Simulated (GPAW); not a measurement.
KClO3 (R3m), O K edge of atom 3, with 1 Cl at 1.51 Å (terminal, site symmetry m). Method: GPAW, LDA, full core hole (charged cell), 10-atom cell with 5.8 Å between holes, 3×3×3 k points, dipole transitions, Gaussian full width 0.9 eV up to 4 eV, rising linearly to 3.5 eV at 25 eV.

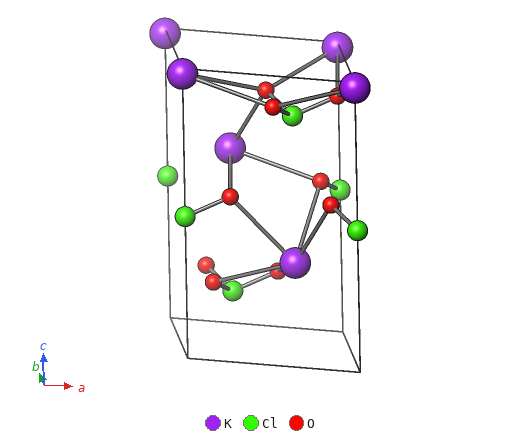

The structure (potassium purple, chlorine green, oxygen red). Bonds to atoms that aren't drawn are left out. Some periodic images of atoms are drawn too.

```xyz
5
Lattice="2.9120 1.6812 3.0349 -2.9120 1.6812 3.0349 0.0000 -3.3625 3.0349" Properties=species:S:1:pos:R:3 pbc="T T T"
K     0.0000    0.0000    8.9359
Cl    0.0000    0.0000    4.4534
O     0.0000   -1.3992    5.0208
O    -1.2117    0.6996    5.0208
O     1.2117    0.6996    5.0208
```

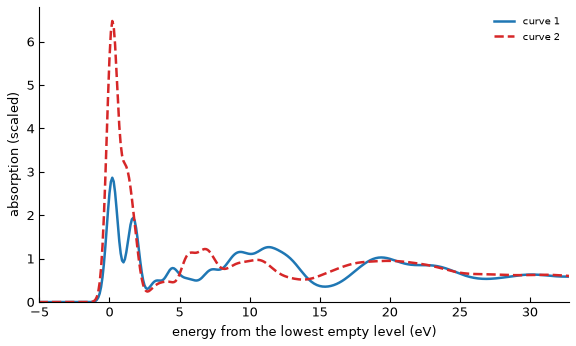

Energy from the lowest empty level; a common scale on which the isotropic spectrum has a mean of 1 over the first 20 eV.

**Question.** The curves are for the electric vector along different Cartesian axes of the cell as given, averaged over the symmetry-equivalent atoms. Which is which?

Curve 1: along z (c), main maxima 0.2 eV (2.87), 1.7 eV (1.94) and 11.4 eV (1.27). Curve 2: along x (⊥ c) (the other in-plane axis gives the same curve within 3 %), main maxima 0.2 eV (6.48), 6.8 eV (1.22) and 10.5 eV (0.97). A K edge sees empty p states on the absorber. Each direction probes the empty orbitals that point along it. The holes are only 5.8 Å apart, so the shape is probably not converged with cell size; no larger cell was run here. The mesh is coarse (0.43 Å⁻¹ between points), so small maxima may be mesh ripples.

Wall times in the study that this comes from, which may hold more runs than are used here (GPAW, LDA, KClO3, cutoff 500 eV), all on 2 MPI ranks of Arm Neoverse V1, shared host:

| run | atoms | k-mesh | spectrum's k-mesh | empty bands | core hole | runs | wall time |
| --- | --- | --- | --- | --- | --- | --- | --- |
| SCF | 5 | 6×6×6 | – | – | – | 1 | 29 s |
| SCF | 10 | 3×3×3 | – | – | – | 4 | 31 to 43 s each |
| core-level spectrum | 10 | 3×3×3 | 3×3×3 | 109 | FCH | 1 | 2.3 min |
| core-level spectrum | 10 | 3×3×3 | 3×3×3 | 99 | FCH | 1 | 2.2 min |
| core-level spectrum | 10 | 3×3×3 | 3×3×3 | 103 | FCH | 1 | 2.2 min |
| core-level spectrum | 10 | 3×3×3 | 3×3×3 | 115 | FCH | 1 | 2.9 min |

[Banner, clock and machine lines of the logs are left out without a mark of their own.]

[Logs are printed without paths, hosts, clocks, repeated set-up lines and the standing remarks that a program may print on its own settings, such as how far it seeks lower states.]

[Hosts, paths, dates, database ids (printed as entryN), source tags and the programs' standing remarks are cut or masked in the printed files.]

[Lists of maxima count a maximum above −3 eV only where it reaches 4 % of the highest in the window and stands out from its surroundings by 2 % of it (1.5 % where it reaches 55 %); shoulders and weaker maxima are passed over, and of the rest the first, up to two pre-edge ones and the few strongest are named.]
